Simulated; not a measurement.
# Geometry relaxation of W₄O (part 1 of 2)

- system: W₄O (slab, 5 atoms in the cell)
- method: DFT PBE, scalar-relativistic, plane waves, PAW, PAW set soft_1, no spin polarisation

The structure derives from an entry of the Crystallography Open Database. The input holds or restrains some coordinates. Forces given for the steps count only the free coordinates. Figures and captions count atoms from 1; the log counts them from 0 in places.

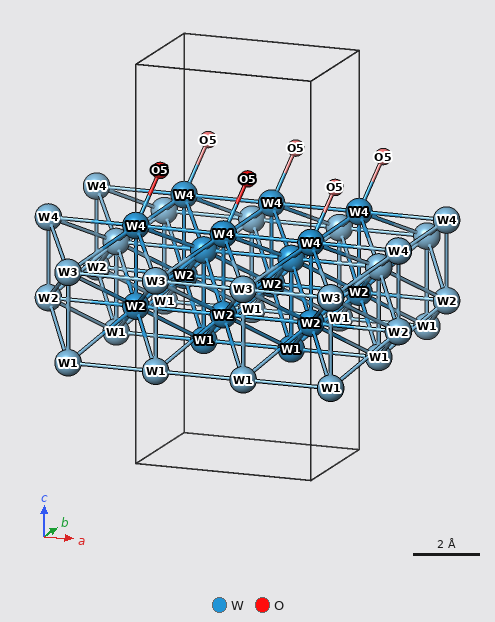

**Figure 1.** The structure as given in the input (ball-and-stick view of the 2 × 1 repeat of the cell, with the vacuum cut short, seen slightly off an axis; neighbours outside the cell are drawn fainter; atoms are numbered from 1 in the order of the input). An atom can appear more than once, as a periodic image.

**Results in brief**

| quantity | value |
| --- | --- |
| outcome | converged under the restraints of the input |
| electrons treated | 62 |
| free energy | −42104.6542 eV |
| work function, top face | 7.18 eV |
| work function, bottom face | 4.02 eV |
| Fermi energy | 2.692 eV |
| gap on the k-point mesh | none (metallic) |
| final volume | 224.24 Å³ |
| work function (upper face) | 7.18 eV |
| largest force (length of the vector) at the end, held atoms and coordinates included | 4.495 eV/Å |
| hardware | 2 threads of Arm Neoverse V1, 24 GiB of memory available, shared host |
| wall time | 61 s (CPU time 2 min) |
| peak memory | 0.54 GiB |

**Notes**

Warnings of the run: the exchange-correlation potential is rough where the density is thin. Spin–orbit coupling is left out, which matters for W.

**Input**
```yaml
crystal:
  lattice:
    - [2.8547213223, 0.0, 0.0]
    - [0.0, 4.0371856107, 0.0]
    - [0.0, 0.0, 19.4570327473]
  atoms:
    - { symbol: W, position: [0.5, 0.5, 0.2055811928] }
    - { symbol: W, position: [0.0, 0.0, 0.2789408195] }
    - { symbol: W, position: [0.5, 0.5, 0.351392669] }
    - { symbol: W, position: [0.0, 0.0, 0.4089540708] }
    - { symbol: O, position: [0.1666666667, 0.2, 0.4901586419] }
basis:
  ecutwfc: 420
kpoints:
  mp_grid: { grid: [9, 7, 1] }
hamiltonian:
  xc: pbe
  pseudopotentials: { kind: paw, paw: { folder: soft_1 } }
scf:
  occupations: { method: gaussian, width: 0.1 }
output:
  forces: true
  eigenvalues: true
  write_density: true
  write_potential: true
  elf: true
  volumetric_format: npy
relax:
  adjacent_minimum: "off"
  f_tol: 0.025
  max_steps: 16
  constraints: [{ sites: [0, 1, 2, 3] }, { sites: [4], fix: xy }]
efield:
  axis: 3
  dipole_correction: true
  ramp_width: 0.04
```

Launched with:
```bash
dft run input.yaml --threads 2 --pin off --max-ram 6144MiB --backend cpu --events-out ev --progress --plain --runs-dir out
```

**What the program printed**
```
Engine: dft, aarch64-unknown-linux-gnu
Pseudopotentials: kind: paw
Pseudopotential: W, paw, valence charge 14, recommended cutoff 420 eV (normal), [file]
Pseudopotential: O, paw, valence charge 6, recommended cutoff 420 eV (normal), [file]
Functional definition: PBE
  parameter kappa = 0.804
  parameter beta = 0.06672455060314922
  exchange = pbe_x(kappa = kappa, mu = beta*pi^2/3)
  correlation = pbe_c(beta = beta)
Crystal: 5 atoms, lattice volume = 224.243 Å³
Basis set: ecut = 420 eV, 4409 PW (Γ), exchange–correlation on 40×54×270 points (8 copies of the dense FFT grid, shifted against one another)
Bands: 38, of which v1, the nominal top of the filled ones, is band 31 counted from 1 (30 counted from 0)
Symmetry: 1 space group operations
Space group: P1 (ITA 1), of the structure as read, at distance tolerance 6.1e-5 Å
k-points: 32 of 63 (time reversal used)
Non-local potential: W, projectors of the file, l = 0: 3, l = 1: 2, l = 2: 2, l = 3: 1
Non-local potential: O, projectors of the file, l = 0: 2, l = 1: 2, l = 2: 1
PAW form: soft (Blöchl's): semilocal exchange-correlation on the pseudo side does not see the compensation charge
PAW one-centre angular grid: W, 590 points (default); XC on 64 Gauss nodes
PAW one-centre angular grid: O, 110 points (default); XC on 64 Gauss nodes
Initial density: superposition of atomic densities (neutral atoms: chi_scale 0, normalization atom)
Initial wavefunctions: pseudopotential atomic-orbital guess
Functional: x = pbe(κ = 0.804, μ = 0.2195149727645171), c = pbe(β = 0.06672455060314922)
SCF iter   1: F=—  HF=-42108.856948 eV  |F-HF|=—  |Δ(HF+E_count)|=         —  Δρ=6.96e-2  dr2=4.70e1  ethr=3.10e-3  p=0.000 e·Å  D=4.78e-7 V/Å  ΔV_dip=-0.00 eV  dr2_dipole=1.53e1  V_vac-E_F(+/−)=7.31/7.31 eV  ⟨swp⟩=8.6  Hψ=6117  notcnv=0
efield: sawtooth ramp at fractional position 0.8279 (placed from the atoms, in the widest stretch of the axis that holds none; the zero of the levels goes with the place), width 0.0400; the density the first Hamiltonian is built on has a dipole p = 0.000 e·Å; the dipole correction subtracts the counter field D = 4.78e-7 V/Å, which shifts the + side's vacuum level by -0.00 eV against the − side's; the planar-averaged density in the ramp window peaks in size at 3.7e-7 e/Å³
preconditioner: auto → LDOS  [metal: Δε(μ)=0.017 eV  Ē_g=6.223 eV  σ=0.100 eV  W_gap=0.09  n_scr=32 (ndim 8)  ℏωp=13.6 eV  f_vac=0.567  D(μ)=4.41/eV (n_scr^D=24)  β→1.0]
SCF iter   2: F=—  HF=-42110.202995 eV  |F-HF|=—  |Δ(HF+E_count)|=    1.35e0  Δρ=8.45e-2  dr2=1.16e2  ethr=3.10e-3  p=-0.458 e·Å  D=-3.70e-1 V/Å  ΔV_dip=7.20 eV  dr2_dipole=4.49e1  V_vac-E_F(+/−)=7.72/0.52 eV  ⟨swp⟩=6.2  Hψ=3752  notcnv=0  defer=51  recentre
SCF iter   3: F=—  HF=-42105.136775 eV  |F-HF|=—  |Δ(HF+E_count)|=    5.07e0  Δρ=2.72e-2  dr2=1.01e1  ethr=3.10e-3  p=-0.109 e·Å  D=-8.82e-2 V/Å  ΔV_dip=1.72 eV  dr2_dipole=4.43e0  V_vac-E_F(+/−)=7.10/5.38 eV  ⟨swp⟩=4.7  Hψ=3464  notcnv=0  defer=45
SCF iter   4: F=—  HF=-42104.584922 eV  |F-HF|=—  |Δ(HF+E_count)|=   5.52e-1  Δρ=7.74e-3  dr2=4.51e-1  ethr=3.10e-3  p=-0.205 e·Å  D=-1.66e-1 V/Å  ΔV_dip=3.23 eV  dr2_dipole=7.96e-2  V_vac-E_F(+/−)=7.66/4.43 eV  ⟨swp⟩=2.5  Hψ=1819  notcnv=0  defer=54
SCF iter   5: F=—  HF=-42104.573825 eV  |F-HF|=—  |Δ(HF+E_count)|=   1.11e-2  Δρ=5.24e-3  dr2=4.94e-1  ethr=7.27e-4  p=-0.229 e·Å  D=-1.85e-1 V/Å  ΔV_dip=3.60 eV  dr2_dipole=1.72e-1  V_vac-E_F(+/−)=7.66/4.06 eV  ⟨swp⟩=2.3  Hψ=1800  notcnv=0  defer=55
SCF iter   6: F=—  HF=-42104.558519 eV  |F-HF|=—  |Δ(HF+E_count)|=   1.53e-2  Δρ=1.30e-3  dr2=6.69e-3  ethr=7.27e-4  p=-0.224 e·Å  D=-1.80e-1 V/Å  ΔV_dip=3.51 eV  dr2_dipole=1.44e-3  V_vac-E_F(+/−)=7.60/4.09 eV  ⟨swp⟩=2.1  Hψ=1220  notcnv=0  defer=54
SCF iter   7: F=—  HF=-42104.560436 eV  |F-HF|=—  |Δ(HF+E_count)|=   1.92e-3  Δρ=4.73e-4  dr2=9.12e-4  ethr=1.08e-5  p=-0.222 e·Å  D=-1.79e-1 V/Å  ΔV_dip=3.49 eV  dr2_dipole=9.35e-5  V_vac-E_F(+/−)=7.58/4.09 eV  ⟨swp⟩=2.7  Hψ=1772  notcnv=0  defer=54
SCF iter   8: F=—  HF=-42104.560505 eV  |F-HF|=—  |Δ(HF+E_count)|=   6.98e-5  Δρ=1.91e-4  dr2=1.03e-4  ethr=1.47e-6  p=-0.224 e·Å  D=-1.81e-1 V/Å  ΔV_dip=3.51 eV  dr2_dipole=1.15e-5  V_vac-E_F(+/−)=7.58/4.07 eV  ⟨swp⟩=2.0  Hψ=1523  notcnv=0  defer=54
SCF iter   9: F=—  HF=-42104.560533 eV  |F-HF|=—  |Δ(HF+E_count)|=   2.81e-5  Δρ=7.67e-5  dr2=2.07e-5  ethr=1.67e-7  p=-0.225 e·Å  D=-1.82e-1 V/Å  ΔV_dip=3.53 eV  dr2_dipole=1.78e-6  V_vac-E_F(+/−)=7.58/4.05 eV  ⟨swp⟩=2.3  Hψ=1986  notcnv=0  defer=54
SCF iter  10: F=-42104.560538 eV  HF=-42104.560542 eV  |F-HF|=4.18e-6  |Δ(HF+E_count)|=   8.27e-6  Δρ=2.61e-5  dr2=4.29e-6  ethr=2.52e-8  p=-0.225 e·Å  D=-1.82e-1 V/Å  ΔV_dip=3.54 eV  dr2_dipole=2.05e-6  V_vac-E_F(+/−)=7.58/4.04 eV  ⟨swp⟩=24.5  Hψ=13364  notcnv=0
SCF 1 converged in 10 iterations: F = -42104.560538 eV  dr2 = 4.29e-6
  greatest PAW one-centre occupation: 0.999 electrons in one spin orbital (limit 2), on the W atom at site 3 (counted from 0), in its partial waves of l = 0
relax step   1: F+E_penalty+E_count = -42104.56053752 eV  Δ(F+E_penalty+E_count) = +0.000e0 eV  max|allowed force component| = 2.109e0 eV/Å  Δτ_max = 0.0000 Å  (10 SCF iters, dr2 threshold 1.56e-5 eV, accepted)
Initial density: handed on by an earlier stage of this run
Initial wavefunctions: those handed on with the density
iter 1 solved again at ethr=5.22e-5 eV; its pass at ethr=3.10e-3 eV (dr2=3.24e-2 eV) is discarded
SCF iter   1: F=—  HF=-42104.661259 eV  |F-HF|=—  |Δ(HF+E_count)|=         —  Δρ=3.80e-3  dr2=3.04e-2  ethr=5.22e-5  p=-0.225 e·Å  D=-1.82e-1 V/Å  ΔV_dip=3.54 eV  dr2_dipole=7.28e-3  V_vac-E_F(+/−)=7.57/4.03 eV  ⟨swp⟩=2.0  Hψ=4296  notcnv=0  defer=53
efield: sawtooth ramp at fractional position 0.8279 (handed on by an earlier solve), width 0.0400; the density the first Hamiltonian is built on has a dipole p = -0.225 e·Å; the dipole correction subtracts the counter field D = -1.82e-1 V/Å, which shifts the + side's vacuum level by +3.54 eV against the − side's; the planar-averaged density in the ramp window peaks in size at 2.7e-6 e/Å³
preconditioner: auto → LDOS  [metal: Δε(μ)=0.001 eV  Ē_g=5.418 eV  σ=0.100 eV  W_gap=0.01  n_scr=32 (ndim 8)  ℏωp=13.6 eV  f_vac=0.580  D(μ)=6.34/eV (n_scr^D=42)  β→1.0]
SCF iter   2: F=—  HF=-42104.653859 eV  |F-HF|=—  |Δ(HF+E_count)|=   7.40e-3  Δρ=1.36e-3  dr2=4.15e-3  ethr=4.90e-5  p=-0.200 e·Å  D=-1.61e-1 V/Å  ΔV_dip=3.14 eV  dr2_dipole=9.93e-7  V_vac-E_F(+/−)=7.17/4.03 eV  ⟨swp⟩=3.3  Hψ=2187  notcnv=0  defer=53
SCF iter   3: F=—  HF=-42104.652899 eV  |F-HF|=—  |Δ(HF+E_count)|=   9.59e-4  Δρ=3.74e-4  dr2=4.82e-4  ethr=6.69e-6  p=-0.205 e·Å  D=-1.65e-1 V/Å  ΔV_dip=3.22 eV  dr2_dipole=1.03e-5  V_vac-E_F(+/−)=7.25/4.03 eV  ⟨swp⟩=2.6  Hψ=2232  notcnv=0  defer=53
SCF iter   4: F=—  HF=-42104.652793 eV  |F-HF|=—  |Δ(HF+E_count)|=   1.07e-4  Δρ=8.31e-5  dr2=3.47e-5  ethr=7.77e-7  p=-0.205 e·Å  D=-1.65e-1 V/Å  ΔV_dip=3.21 eV  dr2_dipole=5.15e-6  V_vac-E_F(+/−)=7.24/4.03 eV  ⟨swp⟩=2.8  Hψ=2259  notcnv=0  defer=53
SCF iter   5: F=-42104.652789 eV  HF=-42104.652789 eV  |F-HF|=2.49e-7  |Δ(HF+E_count)|=   3.57e-6  Δρ=2.16e-5  dr2=2.10e-6  ethr=5.59e-8  p=-0.204 e·Å  D=-1.65e-1 V/Å  ΔV_dip=3.21 eV  dr2_dipole=1.90e-7  V_vac-E_F(+/−)=7.23/4.03 eV  ⟨swp⟩=21.5  Hψ=13553  notcnv=0
SCF 2 converged in 5 iterations: F = -42104.652789 eV  dr2 = 2.10e-6
  Residual-converged pass: ⟨swp⟩=1.0  Hψ=1344  notcnv=0  max |occ|·‖R‖ = 7.1e-9 eV (tolerance 1.0e-8 eV)  dr2=2.10e-6  dr2_onsite=8.55e-9  max |Δocc| = 2.0e-10
relax step   2: F+E_penalty+E_count = -42104.65278919 eV  Δ(F+E_penalty+E_count) = -9.225e-2 eV  max|allowed force component| = 2.902e-1 eV/Å  Δτ_max = 0.0739 Å  (5 SCF iters, dr2 threshold 1.00e-4 eV, accepted)
SCF iter   1: F=—  HF=-42104.654325 eV  |F-HF|=—  |Δ(HF+E_count)|=         —  Δρ=5.06e-4  dr2=8.77e-4  ethr=8.56e-6  p=-0.204 e·Å  D=-1.65e-1 V/Å  ΔV_dip=3.21 eV  dr2_dipole=2.78e-4  V_vac-E_F(+/−)=7.23/4.03 eV  ⟨swp⟩=2.0  Hψ=2532  notcnv=0
efield: sawtooth ramp at fractional position 0.8279 (handed on by an earlier solve), width 0.0400; the density the first Hamiltonian is built on has a dipole p = -0.204 e·Å; the dipole correction subtracts the counter field D = -1.65e-1 V/Å, which shifts the + side's vacuum level by +3.21 eV against the − side's; the planar-averaged density in the ramp window peaks in size at 2.6e-6 e/Å³
preconditioner: auto → LDOS  [metal: Δε(μ)=0.007 eV  Ē_g=5.442 eV  σ=0.100 eV  W_gap=0.04  n_scr=32 (ndim 8)  ℏωp=13.6 eV  f_vac=0.581  D(μ)=6.31/eV (n_scr^D=40)  β→1.0]
SCF iter   2: F=—  HF=-42104.654251 eV  |F-HF|=—  |Δ(HF+E_count)|=   7.43e-5  Δρ=2.18e-4  dr2=1.05e-4  ethr=1.41e-6  p=-0.201 e·Å  D=-1.62e-1 V/Å  ΔV_dip=3.15 eV  dr2_dipole=2.84e-7  V_vac-E_F(+/−)=7.18/4.02 eV  ⟨swp⟩=2.9  Hψ=2128  notcnv=0
SCF iter   3: F=—  HF=-42104.654230 eV  |F-HF|=—  |Δ(HF+E_count)|=   2.05e-5  Δρ=5.92e-5  dr2=1.44e-5  ethr=1.69e-7  p=-0.201 e·Å  D=-1.63e-1 V/Å  ΔV_dip=3.16 eV  dr2_dipole=7.84e-7  V_vac-E_F(+/−)=7.19/4.02 eV  ⟨swp⟩=2.9  Hψ=2361  notcnv=0
SCF iter   4: F=-42104.654227 eV  HF=-42104.654228 eV  |F-HF|=8.06e-7  |Δ(HF+E_count)|=   2.13e-6  Δρ=1.55e-5  dr2=1.35e-6  ethr=8.49e-9  p=-0.201 e·Å  D=-1.62e-1 V/Å  ΔV_dip=3.16 eV  dr2_dipole=2.13e-7  V_vac-E_F(+/−)=7.18/4.02 eV  ⟨swp⟩=18.6  Hψ=12278  notcnv=0
SCF 3 converged in 4 iterations: F = -42104.654227 eV  dr2 = 1.35e-6
  Residual-converged pass: ⟨swp⟩=1.0  Hψ=1345  notcnv=0  max |occ|·‖R‖ = 7.0e-9 eV (tolerance 1.0e-8 eV)  dr2=1.35e-6  dr2_onsite=8.39e-9  max |Δocc| = 1.6e-10
relax step   3: F+E_penalty+E_count = -42104.65422715 eV  Δ(F+E_penalty+E_count) = -1.438e-3 eV  max|allowed force component| = 4.003e-3 eV/Å  Δτ_max = 0.0098 Å  (4 SCF iters, dr2 threshold 5.26e-6 eV, accepted)
iter 1 solved again at ethr=2.19e-9 eV; its pass at ethr=3.10e-3 eV (dr2=1.36e-6 eV) is discarded
SCF iter   1: F=—  HF=-42104.654203 eV  |F-HF|=—  |Δ(HF+E_count)|=         —  Δρ=1.55e-5  dr2=1.36e-6  ethr=2.19e-9  p=-0.201 e·Å  D=-1.62e-1 V/Å  ΔV_dip=3.16 eV  dr2_dipole=2.18e-7  V_vac-E_F(+/−)=7.18/4.02 eV  ⟨swp⟩=1.0  Hψ=3200  notcnv=0
efield: sawtooth ramp at fractional position 0.8279 (handed on by an earlier solve), width 0.0400; the density the first Hamiltonian is built on has a dipole p = -0.201 e·Å; the dipole correction subtracts the counter field D = -1.62e-1 V/Å, which shifts the + side's vacuum level by +3.16 eV against the − side's; the planar-averaged density in the ramp window peaks in size at 2.6e-6 e/Å³
preconditioner: auto → LDOS  [metal: Δε(μ)=0.007 eV  Ē_g=5.444 eV  σ=0.100 eV  W_gap=0.04  n_scr=32 (ndim 8)  ℏωp=13.6 eV  f_vac=0.581  D(μ)=6.31/eV (n_scr^D=40)  β→1.0]
SCF iter   2: F=—  HF=-42104.654228 eV  |F-HF|=—  |Δ(HF+E_count)|=   2.54e-5  Δρ=1.35e-5  dr2=6.28e-7  ethr=2.19e-9  p=-0.201 e·Å  D=-1.62e-1 V/Å  ΔV_dip=3.16 eV  dr2_dipole=5.93e-9  V_vac-E_F(+/−)=7.18/4.02 eV  ⟨swp⟩=2.0  Hψ=2037  notcnv=0
SCF iter   3: F=-42104.654228 eV  HF=-42104.654228 eV  |F-HF|=5.39e-9  |Δ(HF+E_count)|=   4.09e-8  Δρ=3.10e-6  dr2=6.13e-8  ethr=1.61e-10  p=-0.201 e·Å  D=-1.62e-1 V/Å  ΔV_dip=3.16 eV  dr2_dipole=4.14e-9  V_vac-E_F(+/−)=7.18/4.02 eV  ⟨swp⟩=10.6  Hψ=10332  notcnv=0
SCF 4 converged in 3 iterations: F = -42104.654228 eV  dr2 = 6.13e-8
relax step   4: F+E_penalty+E_count = -42104.65422817 eV  Δ(F+E_penalty+E_count) = -1.013e-6 eV  max|allowed force component| = 2.952e-3 eV/Å  Δτ_max = 0.0000 Å  (3 SCF iters, accepted)
```

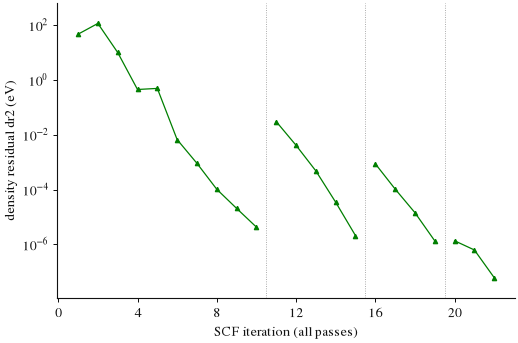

**Figure 2.** Convergence of the self-consistent field: density residual dr2 against the SCF iteration. The dotted lines part the SCF passes of the relaxation: geometry steps, rejected trials and re-solves on a re-selected basis. The passes take 10, 5, 4 and 3 iterations.

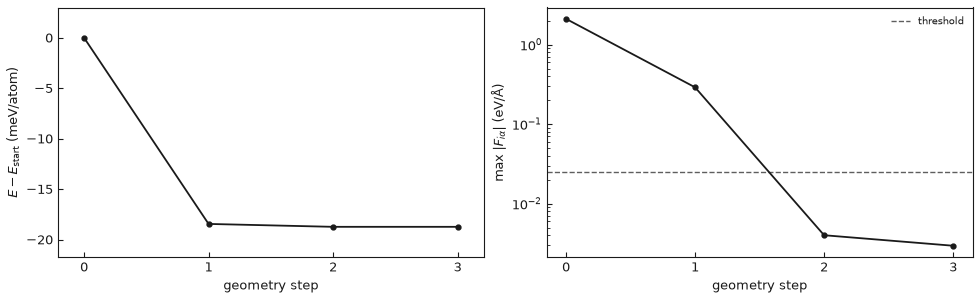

**Figure 3.** Progress of the restrained relaxation, step by step (the first geometry is step 0 here and step 1 in the log).
